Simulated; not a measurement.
**Run report: AlHBrCl$_{2}$F, geometry relaxation**

System: AlHBrCl$_{2}$F.
Method: RKS PBE0-D4/def2-SVP.

The input holds or restrains some coordinates. Figures and captions count atoms from 1; the log counts them from 0 in places.

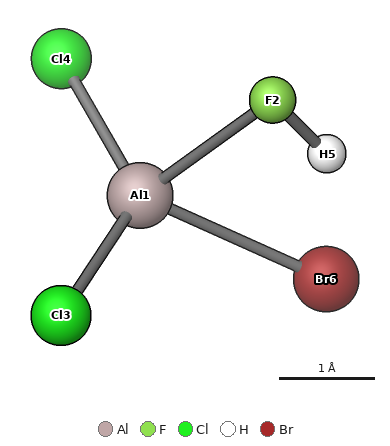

The starting structure (ball-and-stick view, seen at a tilt; atoms are numbered from 1 in the order of the input). Sticks mark near contacts. Bond lengths as drawn: Al–Br 2.35 Å, Al–Cl 2.02 Å, Al–F 2.03 Å and F–H 1.01 Å.

Key numbers

- outcome: converged under the restraints of the input
- total energy: −104385.6418 eV
- mean-field energy: −104385.4655 eV
- dispersion energy: −0.1762 eV
- SCF solution under orbital rotations: stable
- largest force (length of the vector) at the end, held atoms and coordinates included: 0.722 eV/Å
- dipole moment: 1.70 D
- hardware: 8 threads of Arm Neoverse V1, 23 GiB of memory available, shared host
- wall time: 3.7 s (CPU time 25 s)
- peak memory: 0.28 GiB

The input
```yaml
crystal:
  periodic: [false, false, false]
  atoms:
    - {symbol: Al, position_ang: [-0.374100, -0.125500, -0.499400]}
    - {symbol: F, position_ang: [0.320800, -0.619200, 1.348100]}
    - {symbol: Cl, position_ang: [0.415900, -1.549000, -1.701000]}
    - {symbol: Cl, position_ang: [-2.297400, 0.403100, -0.158600]}
    - {symbol: H, position_ang: [0.822400, 0.233400, 1.151300]}
    - {symbol: Br, position_ang: [1.112500, 1.657100, -0.140400]}
basis:
  gaussian: {orbitals: def2-SVP}
hamiltonian: {xc: pbe0, dispersion: d4}
relax: {f_tol: 0.04, max_steps: 150, escape_saddle: false, constraints: [{distance: [0, 5]}, {distance: [1, 4]}, {distance: [0, 1]}, {distance: [4, 5]}]}
```

Launch command:
```bash
dft run in.yaml --threads 8 --pin off --events-out ev --progress --plain --max-ram 19148MiB
```

The program's output
```
Functional definition: PBE0
  name "PBE0"
  cite "Adamo & Barone, J. Chem. Phys. 110, 6158 (1999) doi:10.1063/1.478522"
  cite "Perdew, Burke & Ernzerhof, Phys. Rev. Lett. 77, 3865 (1996) doi:10.1103/PhysRevLett.77.3865"
  parent pbe
  parameter a = 0.25
  parameter kappa = 0.804
  parameter beta = 0.06672455060314922
  exchange = (1 - a)*pbe_x(kappa = kappa, mu = beta*pi^2/3) + a*exact_x
  correlation = pbe_c(beta = beta)
1036 factors; integrals over basis functions are off by at most 3.1e-4 eV
mean field evaluation 1: about -104384.0646 eV, gradient 2.6e1 eV
mean field evaluation 2: about -104383.4596 eV, gradient 3.4e1 eV
mean field evaluation 4: about -104385.3031 eV, gradient 9.0e-1 eV
mean field evaluation 8: about -104385.3175 eV, gradient 9.8e-3 eV
mean field -104385.31755019 eV, -3836.0896650598 hartree, gradient 1.4e-5 eV, S^2 0.000000; 0 other end points of the search recorded, 0 dependent functions left out
the calculation of the forces begins
reference -104385.31757595 eV, -3836.0896660065 hartree; 46, 46 occupied and 59, 59 virtual orbitals, 1036 factors
relax step   1: F+E_penalty+E_count = -104385.49847428 eV  Δ(F+E_penalty+E_count) = +0.000e0 eV  max|allowed force component| = 1.237e0 eV/Å  Δτ_max = 0.0000 Å  (25 SCF iters, accepted)
  distance Al 0 - Br 5 held at 2.348728 Å   reaction = +6.1254e-1 eV/Å
  distance F 1 - H 4 held at 1.008593 Å   reaction = +1.6006e-1 eV/Å
  distance Al 0 - F 1 held at 2.034670 Å   reaction = +8.8811e-1 eV/Å
  distance H 4 - Br 5 held at 1.944111 Å   reaction = -5.9499e-1 eV/Å
these checks for a lower state are left out or cut short: starts, cluster_reference, orbital_swaps, neighbouring_geometries, increment
1036 factors; integrals over basis functions are off by at most 3.0e-4 eV
mean field evaluation 16: about -104385.4505 eV, gradient 1.6e-1 eV
mean field -104385.46179503 eV, -3836.0949659601 hartree, gradient 2.4e-5 eV, S^2 0.000000; 0 other end points of the search recorded, 0 dependent functions left out
the calculation of the forces begins
reference -104385.46182089 eV, -3836.0949669104 hartree; 46, 46 occupied and 59, 59 virtual orbitals, 1036 factors
relax step   2: F+E_penalty+E_count = -104385.63764956 eV  Δ(F+E_penalty+E_count) = -1.392e-1 eV  max|allowed force component| = 1.942e-1 eV/Å  Δτ_max = 0.1449 Å  (28 SCF iters, accepted)
  distance Al 0 - Br 5 held at 2.348728 Å   reaction = +7.3155e-2 eV/Å
  distance F 1 - H 4 held at 1.008593 Å   reaction = +2.8212e-1 eV/Å
  distance Al 0 - F 1 held at 2.034670 Å   reaction = +5.3648e-1 eV/Å
  distance H 4 - Br 5 held at 1.944111 Å   reaction = -4.9495e-1 eV/Å
these checks for a lower state are left out or cut short: starts, cluster_reference, orbital_swaps, neighbouring_geometries, increment
1036 factors; integrals over basis functions are off by at most 3.0e-4 eV
mean field -104385.46549035 eV, -3836.0951017605 hartree, gradient 6.2e-6 eV, S^2 0.000000; 0 other end points of the search recorded, 0 dependent functions left out
the calculation of the forces begins
reference -104385.46551622 eV, -3836.0951027114 hartree; 46, 46 occupied and 59, 59 virtual orbitals, 1036 factors
relax step   3: F+E_penalty+E_count = -104385.64173116 eV  Δ(F+E_penalty+E_count) = -4.082e-3 eV  max|allowed force component| = 3.897e-2 eV/Å  Δτ_max = 0.0222 Å  (29 SCF iters, accepted)
  distance Al 0 - Br 5 held at 2.348728 Å   reaction = +1.1739e-1 eV/Å
  distance F 1 - H 4 held at 1.008593 Å   reaction = +2.8272e-1 eV/Å
  distance Al 0 - F 1 held at 2.034670 Å   reaction = +5.6943e-1 eV/Å
  distance H 4 - Br 5 held at 1.944111 Å   reaction = -4.8058e-1 eV/Å
1036 factors; integrals over basis functions are off by at most 3.0e-4 eV
mean field evaluation 32: about -104383.4744 eV, gradient 3.4e1 eV
```

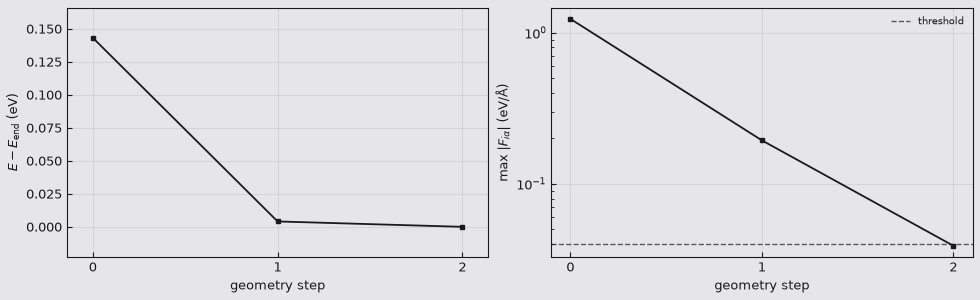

Progress of the restrained relaxation, step by step (the first geometry is step 0 here and step 1 in the log).

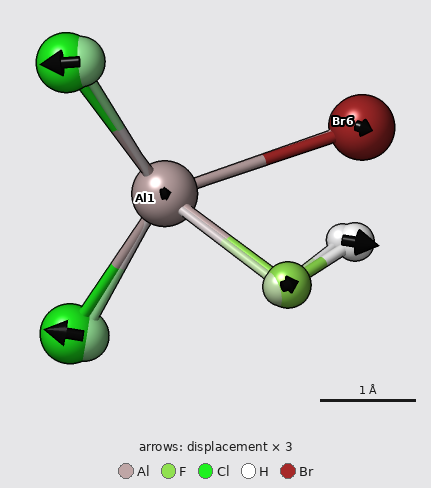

Start (faint) and end (solid) with the displacements as black arrows, magnified 3 times (ball-and-stick view, seen at a tilt). The two geometries are laid on each other by the best rigid fit. The largest moves after the best rigid fit, 0.14 Å, are those of Cl3 and Cl4. Largest moves by element: Cl 0.14 Å, H 0.14 Å, Br 0.07 Å, F 0.07 Å, Al 0.04 Å. Among the contacts that change: Al1–Cl3 2.023 → 2.085 Å. Among the angles that change: Cl3–Al1–Cl4 130.9° → 121.5°, Al1–F2–H5 77.7° → 84.1°, Cl3–Al1–Br6 112.2° → 116.4°. Over 2 geometry steps the energy falls by 0.143 eV. The largest force component goes from 1.2 to 0.039 eV/Å. (Atoms are counted from 1 in the order of the input.)

```
mean field -104385.46549035 eV, -3836.0951017605 hartree, gradient 6.2e-6 eV, S^2 0.000000; 1 other end points of the search recorded, 0 dependent functions left out
the calculation of the forces begins
reference -104385.46551622 eV, -3836.0951027114 hartree; 46, 46 occupied and 59, 59 virtual orbitals, 1036 factors
Total energy: -104385.64175704 eV, -3836.1015794420 hartree
Atom 0 at    -0.349056    -0.100574    -0.486776 Å, force     0.251828    -0.059305     0.518721 eV/Å
Atom 1 at     0.362959    -0.570262     1.360468 Å, force    -0.052306     0.374188    -0.566922 eV/Å
Atom 2 at     0.306617    -1.597399    -1.781531 Å, force    -0.003549     0.030087     0.024508 eV/Å
Atom 3 at    -2.375528     0.332289    -0.256922 Å, force     0.038974    -0.000503     0.000272 eV/Å
Atom 4 at     0.906662     0.272055     1.250246 Å, force    -0.200607    -0.579342     0.381514 eV/Å
Atom 5 at     1.148444     1.663791    -0.085486 Å, force    -0.034340     0.234875    -0.358092 eV/Å
Dipole moment:     0.223569     0.112518     0.250733 e Å
```

Trajectory as extended XYZ (Å, eV, eV/Å), 3 frames, from step=1 to step=3
```
6
Properties=species:S:1:pos:R:3:forces:R:3 step=1 energy=-104385.49847
Al   -0.3741   -0.1255   -0.4994    0.9074   0.5004   0.9673
F     0.3208   -0.6192    1.3481   -0.0540   0.5339  -0.7710
Cl    0.4159   -1.5490   -1.7010    0.2625  -0.9126  -0.8136
Cl   -2.2974    0.4031   -0.1586   -1.2368   0.1669   0.0393
H     0.8224    0.2334    1.1513    0.1380  -0.4072   0.7584
Br    1.1125    1.6571   -0.1404   -0.0172   0.1186  -0.1804
6
Properties=species:S:1:pos:R:3:forces:R:3 step=2 energy=-104385.63765
Al   -0.3563   -0.1033   -0.4961    0.2300  -0.0945   0.5243
F     0.3601   -0.5670    1.3510   -0.0468   0.3209  -0.4880
Cl    0.3270   -1.6055   -1.7849   -0.1015   0.1467   0.1146
Cl   -2.3856    0.3461   -0.2428    0.1943  -0.0661  -0.0535
H     0.9115    0.2724    1.2588   -0.2664  -0.6070   0.2990
Br    1.1435    1.6572   -0.0860   -0.0096   0.2999  -0.3963
6
Properties=species:S:1:pos:R:3:forces:R:3 step=3 energy=-104385.64173
Al   -0.3491   -0.1006   -0.4868    0.2518  -0.0593   0.5187
F     0.3630   -0.5703    1.3605   -0.0523   0.3742  -0.5669
Cl    0.3066   -1.5974   -1.7815   -0.0035   0.0301   0.0245
Cl   -2.3755    0.3323   -0.2569    0.0390  -0.0005   0.0003
H     0.9067    0.2721    1.2502   -0.2006  -0.5793   0.3815
Br    1.1484    1.6638   -0.0855   -0.0343   0.2349  -0.3581
```
